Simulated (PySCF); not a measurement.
# P4: NMR shifts at several levels of theory

Aim: compute the NMR shifts of P4 (`p12p3p1p23`) at several levels, and see how far they spread and what each costs.

Programs: PySCF 2.14.0, with density-fitted response routines of our own. Each step states its level of theory. These are calculated values for one molecule in the gas phase, unless marked as measured. Atoms count from 0, in the outputs and in this text.

**The experiment to reproduce.**

From B. Maryasin, H. Zipse, Phys. Chem. Chem. Phys. 13 (2011) 5150, for the gas: 31P shift of P0, P1, P2, P3 against 85 % H3PO4 -552 ppm.

The results are compared with them further down.

## (1) Starting geometry

4 atoms, charge 0, multiplicity 1; geometry from: GFN2-xTB.

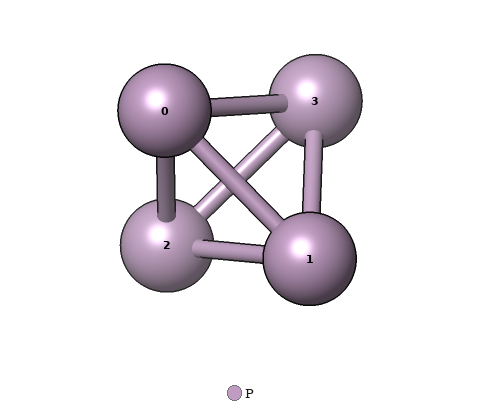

As it starts; phosphorus pink, atoms numbered.

## (2) Optimising the geometry at PBE0-D3(BJ)/def2-SVP

The job: settings as JSON, then the geometry in Å.

```
{"job": {"xc": "PBE0", "basis": "def2-SVP", "d3": "d3bj", "grid": 1, "kind": "geom"}, "charge": 0, "multiplicity": 1}
P      1.223131    -0.173694    -0.524601
P     -0.466352     1.202035    -0.363094
P     -0.816944    -0.951945    -0.463513
P      0.070399    -0.071624     1.328354
```

Started as:

```sh
OMP_NUM_THREADS=1 python probes_run.py task.json out
```

This one command runs all jobs of the session in turn.

The log of the run:

```text
step   0  E = -1364.53332956  max force = 0.009345
step   1  E = -1364.53368545  max force = 0.000891
step   2  E = -1364.53369070  max force = 0.000347
step   3  E = -1364.53369897  max force = 0.001234
step   4  E = -1364.53369998  max force = 0.002904
step   5  E = -1364.53370895  max force = 0.003331
step   6  E = -1364.53372698  max force = 0.002561
step   7  E = -1364.53374348  max force = 0.001465
step   8  E = -1364.53374893  max force = 0.000119
optimisation converged
```

Wall time 14 s (1 thread, shared host).

Along the way:

```csv
step,energy from step 0 (eV),largest force component (eV/Å)
0,0.0000,0.4805
1,-0.0097,0.0458
2,-0.0098,0.0178
3,-0.0101,0.0635
4,-0.0101,0.1493
5,-0.0103,0.1713
6,-0.0108,0.1317
7,-0.0113,0.0753
8,-0.0114,0.0061
```

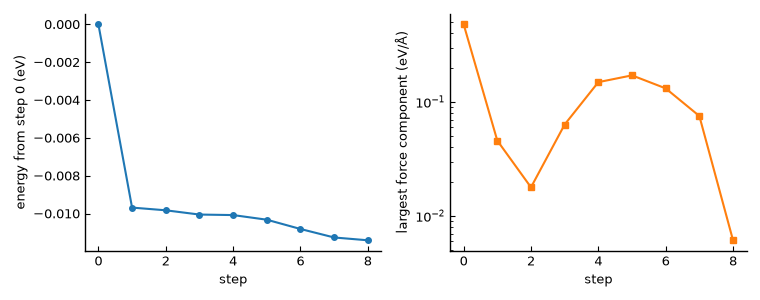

Energy and largest force along the relaxation.

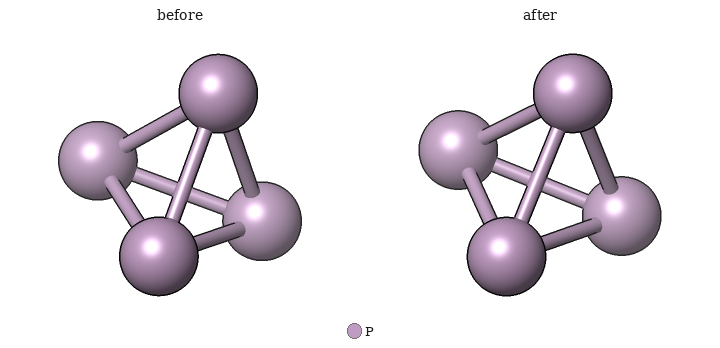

Before and after, at one scale.

Close pairs (by a distance rule), those that changed most:

```csv
bond,before (Å),after (Å),change (Å)
P1–P2,2.185,2.201,+0.017
P0–P2,2.184,2.200,+0.016
P1–P3,2.184,2.200,+0.016
P2–P3,2.185,2.201,+0.016
P0–P1,2.185,2.200,+0.015
P0–P3,2.185,2.200,+0.015
```

The next job starts from the end point, and lists it.

```csv
at the end point,value
point group (found at 0.08 Å tolerance),Td
"rotational constants (GHz, main isotopes)","3.371, 3.369, 3.369"
dipole moment (D),0.00
```

## (3) Nuclear shieldings: WP04/pcSseg-2

The job: settings as JSON, then the geometry in Å.

```
{"job": {"kind": "nmr", "xc": "WP04", "basis": "pcSseg-2", "pop": false}, "charge": 0, "multiplicity": 1}
P      1.207559    -0.275923    -0.493807
P     -0.418932     1.205716    -0.501628
P     -0.888346    -0.943837    -0.436907
P      0.000777     0.042107     1.317985
```

Method: GIAO WP04/pcSseg-2 NMR shielding, non-relativistic, gas phase.

The log of the run:

```text
coarse grid: 6496 points
cycle   1  E = -1379.3942931733  dE =  6.112e-01  |g| = 3.269e-01  |ddm| = 2.105e+00
cycle   2  E = -1379.3757645614  dE =  1.853e-02  |g| = 4.094e-01  |ddm| = 7.157e-01
cycle   3  E = -1379.4174636585  dE = -4.170e-02  |g| = 4.236e-02  |ddm| = 3.697e-01
cycle   4  E = -1379.4177581056  dE = -2.944e-04  |g| = 4.915e-03  |ddm| = 3.258e-02
cycle   5  E = -1379.4177630130  dE = -4.907e-06  |g| = 1.491e-03  |ddm| = 4.116e-03
final grid: 47704 points
cycle   6  E = -1379.4304158066  dE = -1.351e-05  |g| = 4.098e-03  |ddm| = 1.007e-02
cycle   7  E = -1379.4303917438  dE =  2.406e-05  |g| = 9.347e-03  |ddm| = 1.281e-02
cycle   8  E = -1379.4304205807  dE = -2.884e-05  |g| = 6.112e-04  |ddm| = 9.490e-03
cycle   9  E = -1379.4304206558  dE = -7.516e-08  |g| = 2.697e-04  |ddm| = 6.805e-04
cycle  10  E = -1379.4304206748  dE = -1.895e-08  |g| = 2.048e-05  |ddm| = 2.391e-04
cycle  11  E = -1379.4304206749  dE = -6.685e-11  |g| = 2.990e-06  |ddm| = 1.393e-05
converged SCF energy = -1379.4304206749

GIAO shielding tensors (ppm)
atom      isotropic    diamagn.    paramagn.     s11        s22        s33       span
  0 P      804.946     970.068    -165.122    498.736    957.680    958.422    459.686
  1 P      805.369     970.042    -164.673    498.781    958.485    958.840    460.059
  2 P      805.638     970.042    -164.405    498.813    958.986    959.114    460.301
  3 P      804.994     970.077    -165.083    498.741    957.723    958.517    459.777
```

Wall time 8.1 s (1 thread, shared host).

The references, computed at this level on geometries of the same kind, shield at (ppm): 31P H3PO4 287.8. Their shielding less the atom's gives the shift. The references are single molecules in the gas phase, so shifts against H2O, NH3, PH3, H3PO4 or CFCl3 are not on the usual liquid scales and can be off by tens of ppm. Atoms listed in one row are averaged.

```csv
atoms,σ (ppm),δ (ppm),measured
"P0, P1, P2, P3",805.2,-517.5,-552.0
```

Sources of the measured values: gas; B. Maryasin, H. Zipse, Phys. Chem. Chem. Phys. 13 (2011) 5150, against 85 % H3PO4.

Ring of atoms P0, P1, P2: NICS(0) -56.5, NICS(1) -37.8, NICS(1)zz -54.7 ppm (means of both faces; NICS(1) differs between them: -57.4 and -18.1).

The two faces differ (NICS(1)zz -68.3 and -41.1 ppm).

In rings of three or four atoms NICS is ruled by the nearby σ bonds, so it says little on aromaticity.

Ring of atoms P0, P1, P3: NICS(0) -56.5, NICS(1) -37.8, NICS(1)zz -54.7 ppm (means of both faces; NICS(1) differs between them: -57.4 and -18.1).

The two faces differ (NICS(1)zz -68.3 and -41.1 ppm).

In rings of three or four atoms NICS is ruled by the nearby σ bonds, so it says little on aromaticity.

Ring of atoms P0, P2, P3: NICS(0) -56.5, NICS(1) -37.8, NICS(1)zz -54.7 ppm (means of both faces; NICS(1) differs between them: -57.4 and -18.1).

The two faces differ (NICS(1)zz -68.3 and -41.1 ppm).

In rings of three or four atoms NICS is ruled by the nearby σ bonds, so it says little on aromaticity.

## (4) Shielding tensors: B97-2/pcSseg-2

The job: settings as JSON, then the geometry in Å.

```
{"job": {"kind": "nmr", "xc": "B97-2", "basis": "pcSseg-2", "pop": false}, "charge": 0, "multiplicity": 1}
P      1.207559    -0.275923    -0.493807
P     -0.418932     1.205716    -0.501628
P     -0.888346    -0.943837    -0.436907
P      0.000777     0.042107     1.317985
```

Method: GIAO B97-2/pcSseg-2 NMR shielding, non-relativistic, gas phase.

The log of the run:

```text
coarse grid: 6496 points
cycle   1  E = -1365.5965911918  dE =  6.371e-01  |g| = 1.859e-01  |ddm| = 2.092e+00
cycle   2  E = -1365.5952529134  dE =  1.338e-03  |g| = 1.659e-01  |ddm| = 2.888e-01
cycle   3  E = -1365.6016329609  dE = -6.380e-03  |g| = 4.412e-02  |ddm| = 1.599e-01
cycle   4  E = -1365.6020385391  dE = -4.056e-04  |g| = 3.686e-03  |ddm| = 3.757e-02
cycle   5  E = -1365.6020416120  dE = -3.073e-06  |g| = 6.497e-04  |ddm| = 3.991e-03
final grid: 47704 points
cycle   6  E = -1365.6146659006  dE = -3.130e-05  |g| = 4.854e-03  |ddm| = 1.379e-02
cycle   7  E = -1365.6146646224  dE =  1.278e-06  |g| = 3.064e-03  |ddm| = 4.205e-03
cycle   8  E = -1365.6146648040  dE = -1.816e-07  |g| = 2.658e-03  |ddm| = 5.375e-03
cycle   9  E = -1365.6146671136  dE = -2.310e-06  |g| = 1.319e-04  |ddm| = 2.695e-03
cycle  10  E = -1365.6146671173  dE = -3.670e-09  |g| = 4.560e-05  |ddm| = 1.289e-04
cycle  11  E = -1365.6146671178  dE = -4.979e-10  |g| = 4.293e-06  |ddm| = 4.746e-05
converged SCF energy = -1365.6146671178

GIAO shielding tensors (ppm)
atom      isotropic    diamagn.    paramagn.     s11        s22        s33       span
  0 P      866.551     966.186     -99.634    569.065   1014.956   1015.633    446.567
  1 P      866.968     966.170     -99.202    569.134   1015.732   1016.039    446.906
  2 P      867.233     966.169     -98.936    569.178   1016.207   1016.313    447.135
  3 P      866.602     966.190     -99.588    569.073   1015.000   1015.732    446.659
```

Run time: 8.1 s. Hardware: 1 thread, shared host.

In short: δ P0 -563.6 ppm (means over like atoms).

## (5) Nuclear shieldings: BHandHLYP/pcSseg-2

The job: settings as JSON, then the geometry in Å.

```
{"job": {"kind": "nmr", "xc": "BHandHLYP", "basis": "pcSseg-2", "pop": false}, "charge": 0, "multiplicity": 1}
P      1.207559    -0.275923    -0.493807
P     -0.418932     1.205716    -0.501628
P     -0.888346    -0.943837    -0.436907
P      0.000777     0.042107     1.317985
```

Method: GIAO BHandHLYP/pcSseg-2 NMR shielding, non-relativistic, gas phase.

The log of the run:

```text
coarse grid: 6496 points
cycle   1  E = -1365.4899940259  dE =  7.282e-01  |g| = 1.860e-01  |ddm| = 2.033e+00
cycle   2  E = -1365.4952086541  dE = -5.215e-03  |g| = 7.269e-02  |ddm| = 2.027e-01
cycle   3  E = -1365.4959264687  dE = -7.178e-04  |g| = 2.573e-02  |ddm| = 8.359e-02
cycle   4  E = -1365.4961149027  dE = -1.884e-04  |g| = 9.171e-03  |ddm| = 2.648e-02
cycle   5  E = -1365.4961455450  dE = -3.064e-05  |g| = 7.662e-04  |ddm| = 1.627e-02
cycle   6  E = -1365.4961462880  dE = -7.430e-07  |g| = 2.104e-04  |ddm| = 3.199e-03
final grid: 47704 points
cycle   7  E = -1365.5021647063  dE = -4.420e-06  |g| = 1.630e-03  |ddm| = 6.659e-03
cycle   8  E = -1365.5021647472  dE = -4.092e-08  |g| = 1.066e-03  |ddm| = 1.868e-03
cycle   9  E = -1365.5021649587  dE = -2.114e-07  |g| = 2.875e-04  |ddm| = 1.066e-03
cycle  10  E = -1365.5021649791  dE = -2.043e-08  |g| = 5.613e-05  |ddm| = 2.716e-04
cycle  11  E = -1365.5021649800  dE = -8.936e-10  |g| = 1.630e-05  |ddm| = 6.848e-05
converged SCF energy = -1365.5021649800

GIAO shielding tensors (ppm)
atom      isotropic    diamagn.    paramagn.     s11        s22        s33       span
  0 P      880.515     966.006     -85.492    567.307   1036.753   1037.484    470.177
  1 P      880.979     965.995     -85.015    567.371   1037.626   1037.940    470.569
  2 P      881.266     965.994     -84.727    567.411   1038.142   1038.246    470.834
  3 P      880.573     966.009     -85.436    567.318   1036.808   1037.594    470.276
```

Run time: 8.1 s. Hardware: 1 thread, shared host.

This run: δ P0 -577.2 ppm (means over like atoms).

## (6) Nuclear shieldings: CAM-B3LYP/pcSseg-2

The job: settings as JSON, then the geometry in Å.

```
{"job": {"kind": "nmr", "xc": "CAM-B3LYP", "basis": "pcSseg-2", "pop": false}, "charge": 0, "multiplicity": 1}
P      1.207559    -0.275923    -0.493807
P     -0.418932     1.205716    -0.501628
P     -0.888346    -0.943837    -0.436907
P      0.000777     0.042107     1.317985
```

Level: GIAO CAM-B3LYP/pcSseg-2 NMR shielding, non-relativistic, gas phase.

The log of the run:

```text
coarse grid: 6496 points
cycle   1  E = -1365.5267461963  dE =  6.759e-01  |g| = 2.174e-01  |ddm| = 2.019e+00
cycle   2  E = -1365.5312854640  dE = -4.539e-03  |g| = 1.228e-01  |ddm| = 1.944e-01
cycle   3  E = -1365.5335728054  dE = -2.287e-03  |g| = 3.136e-02  |ddm| = 1.183e-01
cycle   4  E = -1365.5338637247  dE = -2.909e-04  |g| = 8.356e-03  |ddm| = 2.916e-02
cycle   5  E = -1365.5338944512  dE = -3.073e-05  |g| = 9.544e-04  |ddm| = 1.780e-02
cycle   6  E = -1365.5338957979  dE = -1.347e-06  |g| = 1.805e-04  |ddm| = 4.558e-03
final grid: 47704 points
cycle   7  E = -1365.5435636770  dE = -7.181e-06  |g| = 2.008e-03  |ddm| = 6.662e-03
cycle   8  E = -1365.5435637717  dE = -9.468e-08  |g| = 1.103e-03  |ddm| = 1.740e-03
cycle   9  E = -1365.5435639275  dE = -1.558e-07  |g| = 2.804e-04  |ddm| = 9.416e-04
cycle  10  E = -1365.5435639464  dE = -1.887e-08  |g| = 3.902e-05  |ddm| = 2.376e-04
cycle  11  E = -1365.5435639468  dE = -3.436e-10  |g| = 2.216e-05  |ddm| = 5.672e-05
converged SCF energy = -1365.5435639468

GIAO shielding tensors (ppm)
atom      isotropic    diamagn.    paramagn.     s11        s22        s33       span
  0 P      867.851     966.451     -98.600    546.566   1028.122   1028.864    482.299
  1 P      868.320     966.433     -98.113    546.626   1029.006   1029.327    482.701
  2 P      868.607     966.432     -97.825    546.663   1029.526   1029.632    482.969
  3 P      867.915     966.456     -98.541    546.578   1028.186   1028.980    482.402
```

Run time: 12 s. Hardware: 1 thread, shared host.

Key values: δ P0 -584.5 ppm (means over like atoms).

## (7) NMR shieldings: wB97X-D/pcSseg-2

The job: settings as JSON, then the geometry in Å.

```
{"job": {"kind": "nmr", "xc": "wB97X-D", "basis": "pcSseg-2", "pop": false}, "charge": 0, "multiplicity": 1}
P      1.207559    -0.275923    -0.493807
P     -0.418932     1.205716    -0.501628
P     -0.888346    -0.943837    -0.436907
P      0.000777     0.042107     1.317985
```

Level: GIAO wB97X-D/pcSseg-2 NMR shielding, non-relativistic, gas phase.

The log of the run:

```text
coarse grid: 6496 points
cycle   1  E = -1365.4651163249  dE =  6.736e-01  |g| = 2.445e-01  |ddm| = 2.041e+00
cycle   2  E = -1365.4713918352  dE = -6.276e-03  |g| = 1.695e-01  |ddm| = 2.505e-01
cycle   3  E = -1365.4767279543  dE = -5.336e-03  |g| = 2.414e-02  |ddm| = 1.440e-01
cycle   4  E = -1365.4769595358  dE = -2.316e-04  |g| = 8.184e-03  |ddm| = 3.179e-02
cycle   5  E = -1365.4769929632  dE = -3.343e-05  |g| = 1.392e-03  |ddm| = 1.960e-02
cycle   6  E = -1365.4769958445  dE = -2.881e-06  |g| = 3.821e-04  |ddm| = 6.845e-03
final grid: 47704 points
cycle   7  E = -1365.4964403547  dE = -1.301e-04  |g| = 4.064e-03  |ddm| = 2.424e-02
cycle   8  E = -1365.4964454661  dE = -5.111e-06  |g| = 1.908e-03  |ddm| = 5.089e-03
cycle   9  E = -1365.4964465518  dE = -1.086e-06  |g| = 1.327e-03  |ddm| = 2.548e-03
cycle  10  E = -1365.4964471624  dE = -6.106e-07  |g| = 4.153e-04  |ddm| = 1.751e-03
cycle  11  E = -1365.4964472315  dE = -6.915e-08  |g| = 1.982e-04  |ddm| = 7.414e-04
cycle  12  E = -1365.4964472442  dE = -1.263e-08  |g| = 3.630e-05  |ddm| = 2.489e-04
cycle  13  E = -1365.4964472445  dE = -3.713e-10  |g| = 6.651e-06  |ddm| = 4.511e-05
converged SCF energy = -1365.4964472445

GIAO shielding tensors (ppm)
atom      isotropic    diamagn.    paramagn.     s11        s22        s33       span
  0 P      869.440     966.377     -96.937    553.467   1027.151   1027.703    474.236
  1 P      869.939     966.356     -96.417    553.488   1028.048   1028.283    474.795
  2 P      870.217     966.356     -96.139    553.555   1028.471   1028.625    475.070
  3 P      869.549     966.376     -96.827    553.430   1027.255   1027.961    474.531
```

It took 12 s on 1 thread, shared host.

Key values: δ P0 -576.7 ppm (means over like atoms).

## (8) Shielding tensors: LC-wPBE/pcSseg-2

The job: settings as JSON, then the geometry in Å.

```
{"job": {"kind": "nmr", "xc": "LC-wPBE", "basis": "pcSseg-2", "pop": false}, "charge": 0, "multiplicity": 1}
P      1.207559    -0.275923    -0.493807
P     -0.418932     1.205716    -0.501628
P     -0.888346    -0.943837    -0.436907
P      0.000777     0.042107     1.317985
```

Method: GIAO LC-wPBE/pcSseg-2 NMR shielding, non-relativistic, gas phase.

The log of the run:

```text
coarse grid: 6496 points
cycle   1  E = -1365.0352999334  dE =  7.070e-01  |g| = 3.274e-01  |ddm| = 2.074e+00
cycle   2  E = -1365.0494425919  dE = -1.414e-02  |g| = 2.169e-01  |ddm| = 3.321e-01
cycle   3  E = -1365.0575633010  dE = -8.121e-03  |g| = 2.529e-02  |ddm| = 1.694e-01
cycle   4  E = -1365.0580097021  dE = -4.464e-04  |g| = 1.092e-02  |ddm| = 5.021e-02
cycle   5  E = -1365.0580910054  dE = -8.130e-05  |g| = 2.744e-03  |ddm| = 3.158e-02
cycle   6  E = -1365.0581010224  dE = -1.002e-05  |g| = 6.782e-04  |ddm| = 1.142e-02
cycle   7  E = -1365.0581013608  dE = -3.384e-07  |g| = 7.289e-05  |ddm| = 2.103e-03
final grid: 47704 points
cycle   8  E = -1365.0880333087  dE = -8.052e-05  |g| = 7.920e-03  |ddm| = 2.052e-02
cycle   9  E = -1365.0880353657  dE = -2.057e-06  |g| = 3.469e-03  |ddm| = 2.622e-03
cycle  10  E = -1365.0880362557  dE = -8.900e-07  |g| = 2.896e-04  |ddm| = 1.564e-03
cycle  11  E = -1365.0880362758  dE = -2.005e-08  |g| = 9.653e-05  |ddm| = 2.373e-04
cycle  12  E = -1365.0880362792  dE = -3.389e-09  |g| = 1.556e-05  |ddm| = 1.761e-04
cycle  13  E = -1365.0880362794  dE = -2.328e-10  |g| = 9.608e-06  |ddm| = 5.316e-05
converged SCF energy = -1365.0880362794

GIAO shielding tensors (ppm)
atom      isotropic    diamagn.    paramagn.     s11        s22        s33       span
  0 P      888.001     966.270     -78.269    568.297   1047.486   1048.219    479.922
  1 P      888.463     966.252     -77.789    568.350   1048.354   1048.685    480.336
  2 P      888.743     966.252     -77.509    568.377   1048.872   1048.979    480.602
  3 P      888.058     966.275     -78.216    568.306   1047.544   1048.325    480.019
```

Wall time 15 s (1 thread, shared host).

In short: δ P0 -596.4 ppm (means over like atoms).

## (9) Nuclear shieldings: PBE0/STO-3G

The job: settings as JSON, then the geometry in Å.

```
{"job": {"kind": "nmr", "xc": "PBE0", "basis": "STO-3G", "pop": true}, "charge": 0, "multiplicity": 1}
P      1.207559    -0.275923    -0.493807
P     -0.418932     1.205716    -0.501628
P     -0.888346    -0.943837    -0.436907
P      0.000777     0.042107     1.317985
```

Level: GIAO PBE0/STO-3G NMR shielding, non-relativistic, gas phase.

The log of the run:

```text
coarse grid: 6496 points
cycle   1  E = -1349.5401698915  dE =  1.282e-02  |g| = 1.490e-01  |ddm| = 3.532e+00
cycle   2  E = -1349.5526769597  dE = -1.251e-02  |g| = 2.964e-02  |ddm| = 5.056e-01
cycle   3  E = -1349.5531952323  dE = -5.183e-04  |g| = 8.489e-04  |ddm| = 9.454e-02
cycle   4  E = -1349.5531957601  dE = -5.278e-07  |g| = 4.473e-04  |ddm| = 3.486e-03
final grid: 47704 points
cycle   5  E = -1349.5138186471  dE = -6.651e-07  |g| = 8.651e-04  |ddm| = 5.202e-03
cycle   6  E = -1349.5138177465  dE =  9.006e-07  |g| = 1.672e-03  |ddm| = 4.592e-03
cycle   7  E = -1349.5138189832  dE = -1.237e-06  |g| = 4.045e-05  |ddm| = 3.078e-03
cycle   8  E = -1349.5138189841  dE = -8.231e-10  |g| = 1.494e-06  |ddm| = 9.964e-05
converged SCF energy = -1349.5138189841

GIAO shielding tensors (ppm)
atom      isotropic    diamagn.    paramagn.     s11        s22        s33       span
  0 P      864.797     958.338     -93.541    606.565    993.554    994.272    387.706
  1 P      865.180     958.326     -93.145    606.540    994.324    994.676    388.136
  2 P      865.420     958.323     -92.903    606.524    994.803    994.933    388.408
  3 P      864.840     958.340     -93.500    606.562    993.592    994.366    387.804
```

Run time: 1.3 s. Hardware: 1 thread, shared host.

In short: δ P0 -160.4 ppm (means over like atoms).

## (10) Nuclear shieldings: PBE0/6-31G

The job: settings as JSON, then the geometry in Å.

```
{"job": {"kind": "nmr", "xc": "PBE0", "basis": "6-31G", "pop": true}, "charge": 0, "multiplicity": 1}
P      1.207559    -0.275923    -0.493807
P     -0.418932     1.205716    -0.501628
P     -0.888346    -0.943837    -0.436907
P      0.000777     0.042107     1.317985
```

Method: GIAO PBE0/6-31G NMR shielding, non-relativistic, gas phase.

The log of the run:

```text
coarse grid: 6496 points
cycle   1  E = -1364.7451855728  dE =  8.863e-01  |g| = 1.979e-01  |ddm| = 3.054e+00
cycle   2  E = -1364.7591701420  dE = -1.398e-02  |g| = 1.114e-01  |ddm| = 7.702e-01
cycle   3  E = -1364.7648393348  dE = -5.669e-03  |g| = 5.349e-03  |ddm| = 2.771e-01
cycle   4  E = -1364.7648505286  dE = -1.119e-05  |g| = 4.116e-04  |ddm| = 1.560e-02
cycle   5  E = -1364.7648506179  dE = -8.932e-08  |g| = 4.181e-04  |ddm| = 3.397e-03
final grid: 47704 points
cycle   6  E = -1364.6967619880  dE = -6.256e-06  |g| = 2.000e-03  |ddm| = 2.650e-02
cycle   7  E = -1364.6967618034  dE =  1.846e-07  |g| = 2.143e-03  |ddm| = 8.362e-03
cycle   8  E = -1364.6967634117  dE = -1.608e-06  |g| = 9.059e-04  |ddm| = 5.158e-03
cycle   9  E = -1364.6967637600  dE = -3.482e-07  |g| = 7.762e-06  |ddm| = 1.643e-03
cycle  10  E = -1364.6967637600  dE = -4.434e-11  |g| = 1.300e-06  |ddm| = 5.773e-05
converged SCF energy = -1364.6967637600

GIAO shielding tensors (ppm)
atom      isotropic    diamagn.    paramagn.     s11        s22        s33       span
  0 P      847.609     961.945    -114.336    565.788    988.139    988.901    423.113
  1 P      848.020     962.035    -114.015    565.857    988.931    989.271    423.413
  2 P      848.279     962.023    -113.744    565.903    989.410    989.524    423.621
  3 P      847.655     961.909    -114.254    565.795    988.176    988.994    423.200
```

Wall time 2.5 s (1 thread, shared host).

Key values: δ P0 -483.6 ppm (means over like atoms).

## (11) Nuclear shieldings: PBE0/6-31G*

The job: settings as JSON, then the geometry in Å.

```
{"job": {"kind": "nmr", "xc": "PBE0", "basis": "6-31G*", "pop": true}, "charge": 0, "multiplicity": 1}
P      1.207559    -0.275923    -0.493807
P     -0.418932     1.205716    -0.501628
P     -0.888346    -0.943837    -0.436907
P      0.000777     0.042107     1.317985
```

With the program's defaults for keys left out, this is: GIAO PBE0/6-31G* NMR shielding, non-relativistic, gas phase.

The log of the run:

```text
coarse grid: 6496 points
cycle   1  E = -1364.9396710112  dE =  6.915e-01  |g| = 4.696e-02  |ddm| = 2.854e+00
cycle   2  E = -1364.9406726534  dE = -1.002e-03  |g| = 1.139e-02  |ddm| = 1.459e-01
cycle   3  E = -1364.9406908046  dE = -1.815e-05  |g| = 9.451e-03  |ddm| = 3.193e-02
cycle   4  E = -1364.9407217235  dE = -3.092e-05  |g| = 8.683e-04  |ddm| = 1.299e-02
cycle   5  E = -1364.9407219173  dE = -1.937e-07  |g| = 5.517e-04  |ddm| = 2.189e-03
final grid: 47704 points
cycle   6  E = -1364.8721597162  dE = -5.455e-06  |g| = 2.485e-03  |ddm| = 2.191e-02
cycle   7  E = -1364.8721581724  dE =  1.544e-06  |g| = 3.262e-03  |ddm| = 8.384e-03
cycle   8  E = -1364.8721618743  dE = -3.702e-06  |g| = 6.523e-04  |ddm| = 5.039e-03
cycle   9  E = -1364.8721620351  dE = -1.608e-07  |g| = 7.779e-05  |ddm| = 1.073e-03
cycle  10  E = -1364.8721620373  dE = -2.207e-09  |g| = 4.102e-06  |ddm| = 1.367e-04
cycle  11  E = -1364.8721620373  dE = -1.364e-11  |g| = 7.269e-07  |ddm| = 1.414e-05
converged SCF energy = -1364.8721620373

GIAO shielding tensors (ppm)
atom      isotropic    diamagn.    paramagn.     s11        s22        s33       span
  0 P      869.925     964.612     -94.687    584.222   1012.436   1013.116    428.894
  1 P      870.318     964.614     -94.296    584.287   1013.184   1013.482    429.195
  2 P      870.565     964.611     -94.046    584.328   1013.635   1013.733    429.404
  3 P      869.968     964.609     -94.641    584.229   1012.472   1013.202    428.974
```

Wall time 3.4 s (1 thread, shared host).

This run: δ P0 -494.0 ppm (means over like atoms).

(Part 1 of 2 ends here.)
